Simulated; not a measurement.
Run report: CH6AlClO, geometry relaxation

CH6AlClO, computed with RKS PBE0-D4/def2-SVP.

The input holds or restrains some coordinates. Figures and captions count atoms from 1; the log counts them from 0 in places.

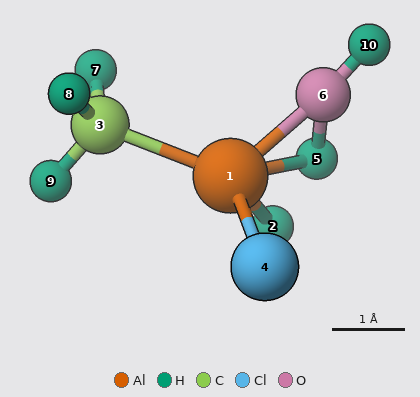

Fig. 1: The structure as given in the input (ball-and-stick view, seen at a tilt; atoms are numbered from 1 in the order of the input). Sticks mark near contacts.

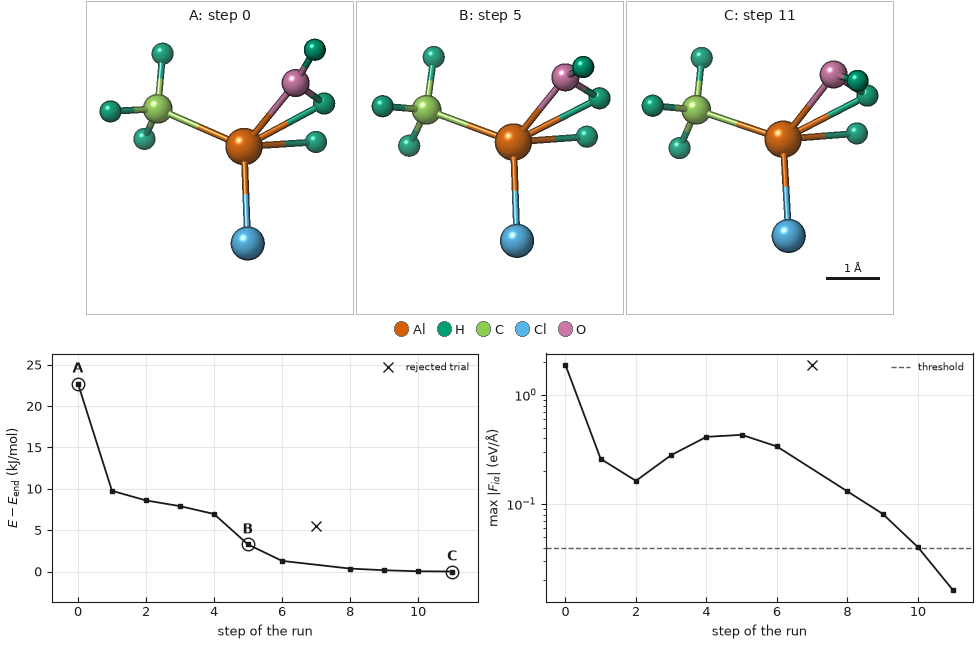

Fig. 2: Frames of the restrained relaxation (ball-and-stick view, seen at a tilt) above the curves, on which the letters mark them (the first geometry is step 0 here and step 1 in the log).

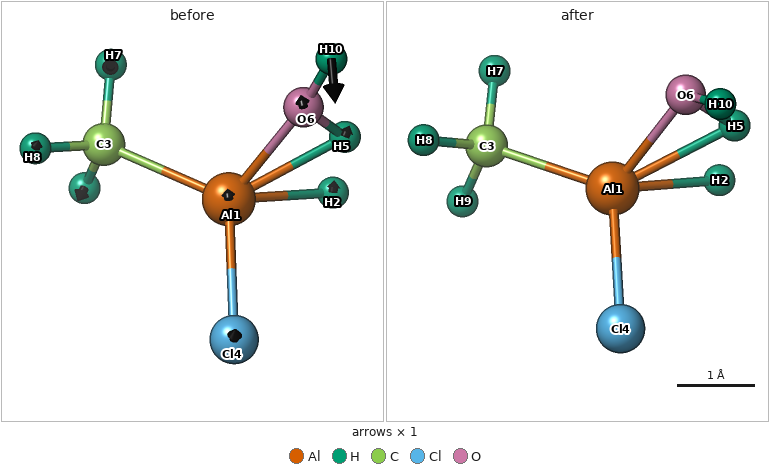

Fig. 3: Before (left) and after (right) the restrained relaxation, at one scale (ball-and-stick view, seen at a tilt). The black arrows give the displacements, at true length. Over 11 geometry steps the energy falls by 22.7 kJ/mol. The largest force component goes from 1.9 to 0.016 eV/Å. The line search rejected the trial step at point 7 (counted from 0) and went back. H10 moves most after the best rigid fit: 0.61 Å. By element the largest moves are H 0.61 Å, Cl 0.19 Å, O 0.18 Å, Al 0.15 Å, C 0.06 Å. Distances before and after: Al1–Cl4 2.042 → 2.130 Å, Al1–H5 1.732 → 1.800 Å, Al1–C3 1.985 → 1.936 Å, O6–H10 0.956 → 0.965 Å. Among the angles that change: Al1–O6–H10 166.3° → 125.7°, H5–O6–H10 125.9° → 114.4°, C3–Al1–H5 120.1° → 125.8°. (Atoms are counted from 1 in the order of the input.)

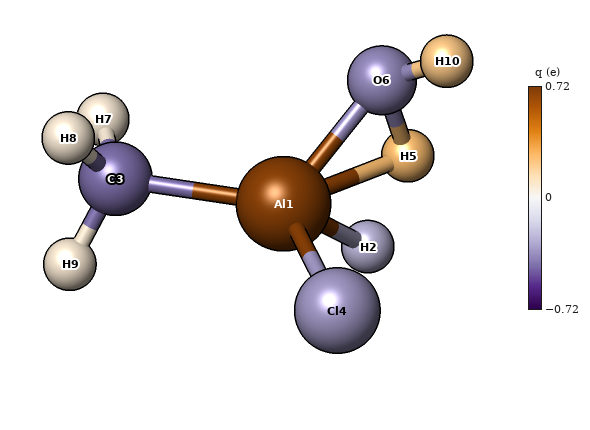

Fig. 4: Mulliken charges, as the colour of each atom (ball-and-stick view, seen at a tilt; atoms are numbered from 1 in the order of the input). By element: Al +0.69, H −0.25 to +0.26, C −0.44, Cl −0.33 and O −0.37 e.

The input that produced these results follows, with the program's output.

Input
```yaml
crystal:
  periodic: [false, false, false]
  atoms:
    - {symbol: Al, position_ang: [-0.300900, -0.020400, 0.546500]}
    - {symbol: H, position_ang: [0.167700, -1.687300, 0.802700]}
    - {symbol: C, position_ang: [-0.657100, 0.302500, -1.379300]}
    - {symbol: Cl, position_ang: [-1.630500, 0.461800, 2.019400]}
    - {symbol: H, position_ang: [1.064000, -0.970700, 1.028700]}
    - {symbol: O, position_ang: [1.374200, 0.231800, 1.046900]}
    - {symbol: H, position_ang: [0.202700, 0.105400, -2.024500]}
    - {symbol: H, position_ang: [-0.979100, 1.326300, -1.599500]}
    - {symbol: H, position_ang: [-1.463100, -0.338000, -1.746500]}
    - {symbol: H, position_ang: [2.222200, 0.588600, 1.305600]}
basis:
  gaussian: {orbitals: def2-SVP}
hamiltonian: {xc: pbe0, dispersion: d4}
relax: {f_tol: 0.04, max_steps: 150, escape_saddle: false, constraints: [{distance: [0, 5]}, {distance: [1, 4]}, {distance: [0, 1]}, {distance: [4, 5]}]}
```

Launch command:
```bash
dft run in.yaml --threads 4 --pin off --events-out ev --progress --plain --max-ram 9574MiB
```

Output
```
Functional definition: PBE0
  name "PBE0"
  cite "Adamo & Barone, J. Chem. Phys. 110, 6158 (1999) doi:10.1063/1.478522"
  cite "Perdew, Burke & Ernzerhof, Phys. Rev. Lett. 77, 3865 (1996) doi:10.1103/PhysRevLett.77.3865"
  parent pbe
  parameter a = 0.25
  parameter kappa = 0.804
  parameter beta = 0.06672455060314922
  exchange = (1 - a)*pbe_x(kappa = kappa, mu = beta*pi^2/3) + a*exact_x
  correlation = pbe_c(beta = beta)
972 factors; integrals over basis functions are off by at most 3.9e-4 eV
mean field evaluation 1: about -22276.5350 eV, gradient 6.0e1 eV
mean field evaluation 2: about -22270.7522 eV, gradient 7.9e1 eV
mean field evaluation 4: about -22284.0324 eV, gradient 3.1e0 eV
mean field evaluation 8: about -22284.0692 eV, gradient 1.1e-1 eV
mean field evaluation 16: about -22284.0693 eV, gradient 2.8e-5 eV
mean field -22284.06927053 eV, -818.9244410074 hartree, gradient 2.8e-5 eV, S^2 0.000000; 0 other end points of the search recorded, 0 dependent functions left out
the calculation of the forces begins
reference -22284.06929898 eV, -818.9244420529 hartree; 25, 25 occupied and 69, 69 virtual orbitals, 972 factors
relax step   1: F+E_penalty+E_count = -22284.22456293 eV  Δ(F+E_penalty+E_count) = +0.000e0 eV  max|allowed force component| = 1.889e0 eV/Å  Δτ_max = 0.0000 Å  (25 SCF iters, accepted)
  distance Al 0 - O 5 held at 1.766342 Å   reaction = -9.5817e-1 eV/Å
  distance H 1 - H 4 held at 1.169592 Å   reaction = +9.0087e-1 eV/Å
  distance Al 0 - H 1 held at 1.750366 Å   reaction = -2.2201e-1 eV/Å
  distance H 4 - O 5 held at 1.241999 Å   reaction = +6.1608e-1 eV/Å
these checks for a lower state are left out or cut short: starts, cluster_reference, orbital_swaps, neighbouring_geometries, increment
972 factors; integrals over basis functions are off by at most 4.5e-4 eV
mean field -22284.20476119 eV, -818.9294201971 hartree, gradient 8.6e-6 eV, S^2 0.000000; 0 other end points of the search recorded, 0 dependent functions left out
[... from here on the field's lines of each further geometry are left out, up to the last ...]
relax step   2: F+E_penalty+E_count = -22284.35895543 eV  Δ(F+E_penalty+E_count) = -1.344e-1 eV  max|allowed force component| = 2.596e-1 eV/Å  Δτ_max = 0.0883 Å  (29 SCF iters, accepted)
relax step   3: F+E_penalty+E_count = -22284.37099799 eV  Δ(F+E_penalty+E_count) = -1.204e-2 eV  max|allowed force component| = 1.634e-1 eV/Å  Δτ_max = 0.0465 Å  (27 SCF iters, accepted)
relax step   4: F+E_penalty+E_count = -22284.37816054 eV  Δ(F+E_penalty+E_count) = -7.163e-3 eV  max|allowed force component| = 2.808e-1 eV/Å  Δτ_max = 0.0468 Å  (27 SCF iters, accepted)
relax step   5: F+E_penalty+E_count = -22284.38801120 eV  Δ(F+E_penalty+E_count) = -9.851e-3 eV  max|allowed force component| = 4.129e-1 eV/Å  Δτ_max = 0.0627 Å  (28 SCF iters, accepted)
relax step   6: F+E_penalty+E_count = -22284.42619394 eV  Δ(F+E_penalty+E_count) = -3.818e-2 eV  max|allowed force component| = 4.309e-1 eV/Å  Δτ_max = 0.2000 Å  (27 SCF iters, accepted)
relax step   7: F+E_penalty+E_count = -22284.44678249 eV  Δ(F+E_penalty+E_count) = -2.059e-2 eV  max|allowed force component| = 3.374e-1 eV/Å  Δτ_max = 0.1047 Å  (27 SCF iters, accepted)
relax step   8: F+E_penalty+E_count = -22284.40352085 eV  Δ(F+E_penalty+E_count) = +4.326e-2 eV  max|allowed force component| = 1.872e0 eV/Å  Δτ_max = 0.1961 Å  (28 SCF iters, rejected (line search))
relax step   9: F+E_penalty+E_count = -22284.45640292 eV  Δ(F+E_penalty+E_count) = -9.620e-3 eV  max|allowed force component| = 1.308e-1 eV/Å  Δτ_max = 0.0980 Å  (28 SCF iters, accepted)
relax step  10: F+E_penalty+E_count = -22284.45848329 eV  Δ(F+E_penalty+E_count) = -2.080e-3 eV  max|allowed force component| = 8.150e-2 eV/Å  Δτ_max = 0.1000 Å  (28 SCF iters, accepted)
relax step  11: F+E_penalty+E_count = -22284.45976094 eV  Δ(F+E_penalty+E_count) = -1.278e-3 eV  max|allowed force component| = 4.035e-2 eV/Å  Δτ_max = 0.0329 Å  (28 SCF iters, accepted)
the calculation of the forces begins
reference -22284.30442302 eV, -818.9330827020 hartree; 25, 25 occupied and 69, 69 virtual orbitals, 972 factors
relax step  12: F+E_penalty+E_count = -22284.46008450 eV  Δ(F+E_penalty+E_count) = -3.236e-4 eV  max|allowed force component| = 1.623e-2 eV/Å  Δτ_max = 0.0169 Å  (22 SCF iters, accepted)
  distance Al 0 - O 5 held at 1.766342 Å   reaction = -1.7762e0 eV/Å
  distance H 1 - H 4 held at 1.169592 Å   reaction = +6.5562e-1 eV/Å
  distance Al 0 - H 1 held at 1.750366 Å   reaction = -1.5195e-1 eV/Å
  distance H 4 - O 5 held at 1.241999 Å   reaction = +6.7633e-1 eV/Å
972 factors; integrals over basis functions are off by at most 4.3e-4 eV
mean field evaluation 96: about -22271.2202 eV, gradient 7.8e1 eV
mean field -22284.30439462 eV, -818.9330816583 hartree, gradient 2.5e-5 eV, S^2 0.000000; 1 other end points of the search recorded, 0 dependent functions left out
the calculation of the forces begins
reference -22284.30442302 eV, -818.9330827020 hartree; 25, 25 occupied and 69, 69 virtual orbitals, 972 factors
Total energy: -22284.46011290 eV, -818.9388041994 hartree
Atom 0 at    -0.203889    -0.041879     0.431005 Å, force    -1.743705    -0.123953    -0.498566 eV/Å
Atom 1 at     0.306311    -1.689272     0.730288 Å, force     0.560371     0.236269     0.176466 eV/Å
Atom 2 at    -0.696014     0.278767    -1.413330 Å, force    -0.016229     0.006804    -0.014614 eV/Å
Atom 3 at    -1.469513     0.578895     2.027202 Å, force     0.005195     0.002359    -0.007478 eV/Å
Atom 4 at     1.213897    -0.998891     0.990298 Å, force    -0.365136     0.276256    -0.192280 eV/Å
Atom 5 at     1.480415     0.210755     0.899260 Å, force     1.540779    -0.399278     0.516316 eV/Å
Atom 6 at     0.077369    -0.074942    -2.113885 Å, force     0.011433    -0.000653     0.005823 eV/Å
Atom 7 at    -0.852569     1.354143    -1.601296 Å, force     0.001274     0.002401    -0.000929 eV/Å
Atom 8 at    -1.637226    -0.234060    -1.671247 Å, force     0.002256     0.004161     0.013055 eV/Å
Atom 9 at     1.781318     0.616483     1.721704 Å, force     0.003762    -0.004366     0.002207 eV/Å
Dipole moment:     0.550639     0.016817     0.027333 e Å
```

Trajectory as extended XYZ (Å, eV, eV/Å), 12 frames, from step=1 to step=12
```
10
Properties=species:S:1:pos:R:3:forces:R:3 step=1 energy=-22284.22456
Al   -0.3009   -0.0204    0.5465   -0.6242   0.1660  -2.1925
H     0.1677   -1.6873    0.8027    0.8613   0.6555   0.1975
C    -0.6571    0.3025   -1.3793   -0.0312   0.0049   0.6392
Cl   -1.6305    0.4618    2.0194   -1.0029   0.3966   1.0078
H     1.0640   -0.9707    1.0287    0.1648  -0.4641   0.0984
O     1.3742    0.2318    1.0469    0.6124  -0.7456   0.1919
H     0.2027    0.1054   -2.0245    0.3679  -0.1062  -0.0486
H    -0.9791    1.3263   -1.5995   -0.0545   0.2933   0.0870
H    -1.4631   -0.3380   -1.7465   -0.2930  -0.2704  -0.0233
H     2.2222    0.5886    1.3056   -0.0005   0.0700   0.0426
10
Properties=species:S:1:pos:R:3:forces:R:3 step=2 energy=-22284.35895
Al   -0.2923   -0.0182    0.5138   -1.2987   0.1068  -0.6781
H     0.2076   -1.6760    0.7701    0.6945   0.3792   0.2362
C    -0.6720    0.3019   -1.3777   -0.0082   0.0248   0.2183
Cl   -1.7004    0.5154    2.0133    0.0355   0.0110  -0.0283
H     1.1284   -1.0049    1.0337   -0.3636   0.1825  -0.1281
O     1.3791    0.2116    1.0369    1.0189  -0.8385   0.3300
H     0.2077    0.0888   -2.0039    0.0567  -0.0196  -0.0176
H    -0.9800    1.3404   -1.5789    0.0010   0.0356   0.0250
H    -1.4901   -0.3446   -1.7326   -0.0400  -0.0368   0.0183
H     2.2122    0.5856    1.3254   -0.0961   0.1549   0.0245
10
Properties=species:S:1:pos:R:3:forces:R:3 step=3 energy=-22284.37100
Al   -0.2837   -0.0337    0.4870   -1.2484   0.0590  -0.3296
H     0.2264   -1.6811    0.7867    0.6557   0.2878   0.1377
C    -0.6793    0.3047   -1.3824    0.0126  -0.0284   0.0000
Cl   -1.6900    0.5222    1.9837    0.0218  -0.0056  -0.0291
H     1.1569   -1.0187    1.0385   -0.5105   0.3905  -0.1102
O     1.3787    0.2033    1.0347    1.2322  -0.8494   0.3329
H     0.1895    0.0710   -2.0204   -0.0369   0.0114  -0.0154
H    -0.9657    1.3538   -1.5681    0.0150  -0.0260   0.0182
H    -1.5203   -0.3249   -1.7204    0.0218   0.0267   0.0013
H     2.1875    0.6033    1.3606   -0.1634   0.1340  -0.0058
10
Properties=species:S:1:pos:R:3:forces:R:3 step=4 energy=-22284.37816
Al   -0.2764   -0.0461    0.4720   -1.1797   0.0068  -0.2232
H     0.2544   -1.6886    0.7621    0.5797   0.2491   0.2607
C    -0.6825    0.3012   -1.3838   -0.0186  -0.0383  -0.1685
Cl   -1.6829    0.5272    1.9636    0.0225  -0.0268  -0.0182
H     1.1667   -1.0257    1.0725   -0.5111   0.4785  -0.3168
O     1.3832    0.1964    1.0259    1.3911  -0.7734   0.4773
H     0.1655    0.0406   -2.0425   -0.0903   0.0350   0.0293
H    -0.9355    1.3627   -1.5529    0.0148  -0.0620  -0.0066
H    -1.5541   -0.2976   -1.7062    0.0723   0.0729   0.0054
H     2.1617    0.6300    1.3892   -0.2808   0.0581  -0.0394
10
Properties=species:S:1:pos:R:3:forces:R:3 step=5 energy=-22284.38801
Al   -0.2634   -0.0569    0.4603   -1.2067  -0.0094  -0.1972
H     0.2668   -1.6957    0.7717    0.6089   0.2557   0.2279
C    -0.6844    0.2967   -1.3904   -0.0524  -0.0434  -0.2382
Cl   -1.6690    0.5168    1.9529    0.0105  -0.0184  -0.0104
H     1.1795   -1.0305    1.0759   -0.5122   0.4580  -0.2823
O     1.3943    0.1914    1.0172    1.5258  -0.6061   0.5193
H     0.1358    0.0086   -2.0741   -0.1065   0.0489   0.0759
H    -0.8997    1.3695   -1.5468    0.0219  -0.0832  -0.0110
H    -1.5892   -0.2619   -1.6991    0.1235   0.0898   0.0352
H     2.1295    0.6621    1.4324   -0.4129  -0.0920  -0.1193
10
Properties=species:S:1:pos:R:3:forces:R:3 step=6 energy=-22284.42619
Al   -0.2440   -0.0429    0.4687   -1.4274  -0.0972  -0.6342
H     0.2599   -1.6940    0.7583    0.7060   0.2480   0.2019
C    -0.6907    0.2921   -1.3977    0.0320   0.0436   0.1361
Cl   -1.5811    0.5199    2.0171   -0.0212   0.0498   0.0597
H     1.1901   -1.0393    1.0302   -0.5249   0.2756  -0.1549
O     1.4449    0.1729    0.9387    0.9921  -0.6411  -0.0285
H     0.1241   -0.0367   -2.0617    0.0235  -0.0048  -0.0255
H    -0.8629    1.3658   -1.5865    0.0097  -0.0198   0.0127
H    -1.6052   -0.2378   -1.7069   -0.0303  -0.0236   0.0285
H     1.9650    0.6999    1.5398    0.2405   0.1695   0.4042
10
Properties=species:S:1:pos:R:3:forces:R:3 step=7 energy=-22284.44678
Al   -0.2273   -0.0533    0.4462   -1.5599  -0.0568  -0.4795
H     0.2789   -1.6998    0.7568    0.6292   0.2476   0.1682
C    -0.6931    0.2883   -1.4054    0.0116  -0.0050   0.0488
Cl   -1.5355    0.5522    2.0108    0.0037   0.0102   0.0162
H     1.1987   -1.0275    1.0213   -0.4459   0.3092  -0.1524
O     1.4586    0.1826    0.9174    1.2563  -0.5712   0.1219
H     0.1082   -0.0407   -2.0865   -0.0094   0.0000  -0.0219
H    -0.8667    1.3632   -1.5827    0.0100  -0.0120   0.0074
H    -1.6174   -0.2389   -1.6918   -0.0017  -0.0077  -0.0030
H     1.8957    0.6739    1.6138    0.1061   0.0857   0.2943
10
Properties=species:S:1:pos:R:3:forces:R:3 step=8 energy=-22284.40352 accepted=F
Al   -0.1967   -0.0508    0.4209   -1.8659  -0.1411  -0.4227
H     0.3077   -1.6947    0.7479    0.5016   0.2282   0.2030
C    -0.6992    0.2750   -1.4151   -0.0155  -0.0339  -0.1193
Cl   -1.4581    0.5956    2.0180    0.0717  -0.0171  -0.0516
H     1.2117   -0.9981    1.0041   -0.2960   0.2854  -0.3376
O     1.4938    0.2034    0.8656    2.1552   0.4144   2.5180
H     0.0745   -0.0580   -2.1270    0.0008   0.0204   0.0379
H    -0.8647    1.3527   -1.5786   -0.0034   0.0194  -0.0239
H    -1.6360   -0.2401   -1.6856    0.0066   0.0164   0.0430
H     1.7673    0.6150    1.7498   -0.5551  -0.7921  -1.8467
10
Properties=species:S:1:pos:R:3:forces:R:3 step=9 energy=-22284.45640
Al   -0.2253   -0.0446    0.4408   -1.6433  -0.1879  -0.4313
H     0.2861   -1.6893    0.7529    0.5513   0.2211   0.2036
C    -0.6917    0.2757   -1.4066   -0.0469   0.0424  -0.1074
Cl   -1.4888    0.5692    2.0403    0.0107   0.0188  -0.0239
H     1.1979   -1.0025    1.0074   -0.3914   0.2982  -0.2950
O     1.4682    0.2028    0.8779    1.5856  -0.3786   0.6382
H     0.1039   -0.0454   -2.0991    0.0106  -0.0088   0.0496
H    -0.8617    1.3520   -1.5778   -0.0145   0.0117  -0.0133
H    -1.6159   -0.2464   -1.7032   -0.0090   0.0029   0.0362
H     1.8274    0.6283    1.6674   -0.0532  -0.0199  -0.0567
10
Properties=species:S:1:pos:R:3:forces:R:3 step=10 energy=-22284.45848
Al   -0.1999   -0.0364    0.4297   -1.8375  -0.0661  -0.4478
H     0.3046   -1.6847    0.7332    0.5806   0.2504   0.1147
C    -0.6989    0.2784   -1.4148    0.0320   0.0212   0.0069
Cl   -1.4619    0.5889    2.0313    0.0267  -0.0149  -0.0407
H     1.2175   -0.9918    0.9669   -0.3466   0.2451  -0.0857
O     1.4827    0.2198    0.9020    1.5487  -0.4254   0.4390
H     0.0803   -0.0732   -2.1097    0.0047  -0.0098  -0.0149
H    -0.8629    1.3510   -1.6124    0.0004  -0.0032   0.0165
H    -1.6347   -0.2443   -1.6698   -0.0087  -0.0084   0.0061
H     1.7734    0.5923    1.7435   -0.0002   0.0112   0.0059
10
Properties=species:S:1:pos:R:3:forces:R:3 step=11 energy=-22284.45976
Al   -0.2073   -0.0432    0.4324   -1.7465  -0.0851  -0.5110
H     0.3057   -1.6908    0.7257    0.5421   0.2393   0.1896
C    -0.6960    0.2808   -1.4124    0.0050  -0.0008   0.0372
Cl   -1.4707    0.5877    2.0260    0.0070  -0.0096   0.0017
H     1.2116   -0.9988    0.9873   -0.3446   0.2842  -0.2126
O     1.4788    0.2105    0.8937    1.5534  -0.4158   0.5595
H     0.0886   -0.0696   -2.1024   -0.0218   0.0070  -0.0183
H    -0.8616    1.3549   -1.6010    0.0093  -0.0154  -0.0029
H    -1.6316   -0.2426   -1.6674   -0.0003  -0.0017  -0.0264
H     1.7826    0.6110    1.7181   -0.0036  -0.0022  -0.0170
10
Properties=species:S:1:pos:R:3:forces:R:3 step=12 energy=-22284.46008
Al   -0.2039   -0.0419    0.4310   -1.7437  -0.1240  -0.4986
H     0.3063   -1.6893    0.7303    0.5604   0.2363   0.1765
C    -0.6960    0.2788   -1.4133   -0.0162   0.0068  -0.0146
Cl   -1.4695    0.5789    2.0272    0.0052   0.0024  -0.0075
H     1.2139   -0.9989    0.9903   -0.3651   0.2763  -0.1923
O     1.4804    0.2108    0.8993    1.5408  -0.3993   0.5163
H     0.0774   -0.0749   -2.1139    0.0114  -0.0007   0.0058
H    -0.8526    1.3541   -1.6013    0.0013   0.0024  -0.0009
H    -1.6372   -0.2341   -1.6712    0.0023   0.0042   0.0131
H     1.7813    0.6165    1.7217    0.0038  -0.0044   0.0022
```

Summary

```json
{"quantity": "outcome", "value": "converged under the restraints of the input"}
{"quantity": "total energy", "value": "−22284.4601 eV"}
{"quantity": "mean-field energy", "value": "−22284.3044 eV"}
{"quantity": "dispersion energy", "value": "−0.1557 eV"}
{"quantity": "SCF solution under orbital rotations", "value": "stable"}
{"quantity": "largest force (length of the vector) at the end, held atoms and coordinates included", "value": "1.818 eV/Å"}
{"quantity": "dipole moment", "value": "2.65 D"}
{"quantity": "hardware", "value": "4 threads of Intel Xeon @ 2.50GHz, 180 GiB of memory available, shared host"}
{"quantity": "wall time", "value": "52 s (CPU time 2.2 min)"}
{"quantity": "peak memory", "value": "0.2 GiB"}
```
